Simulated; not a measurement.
# Magnons of MnTlF₃

MnTlF₃ (space group Cm, No. 8), a = 5.991 Å, b = 5.990 Å, c = 4.234 Å and β = 90.0°. Magnons computed with LDA with a Hubbard term (U − J = 4.0 eV on Mn, a chosen value on which the result depends), from exchange couplings between the atomic moments.

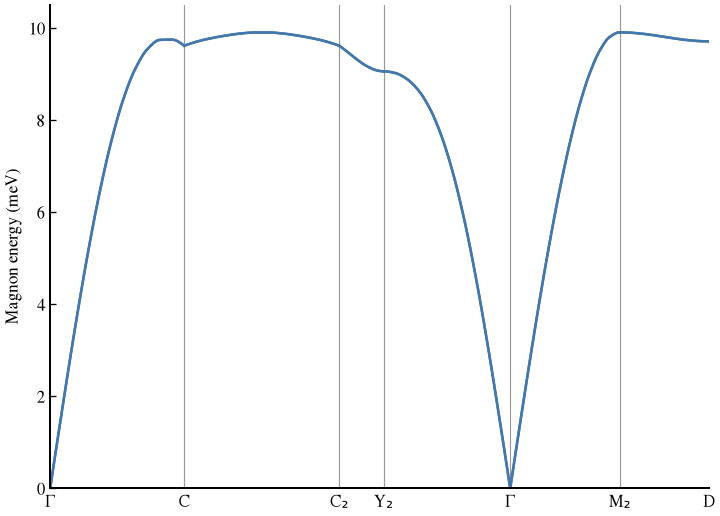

The order computed is antiferromagnetic, with moments of 4.20 μB on Mn. It is the lowest of the few orders that were tried for this material, which needn't be the order found in nature. Two branches, one for each magnetic atom of the cell and coinciding, reach up to 9.9 meV, at M₂. From Γ towards C the energy starts out roughly in proportion to the wavevector, as it should in an antiferromagnet. The path runs in the Brillouin zone of the magnetic cell, which is smaller than that of the crystal. The calculation knows no magnetic anisotropy, which would open a small gap at Γ.

Whether MnTlF₃ takes this structure at room conditions isn't tested here.

Run time: 14 min on 4 threads of Arm Neoverse V2, shared host (SCF, exchange couplings and bands, from a saved state, LDA+U, spin-polarised, MnTlF3, 10 atoms, k-mesh 3×6×6, cutoff 420 eV). The earlier runs whose files it reads are not counted.
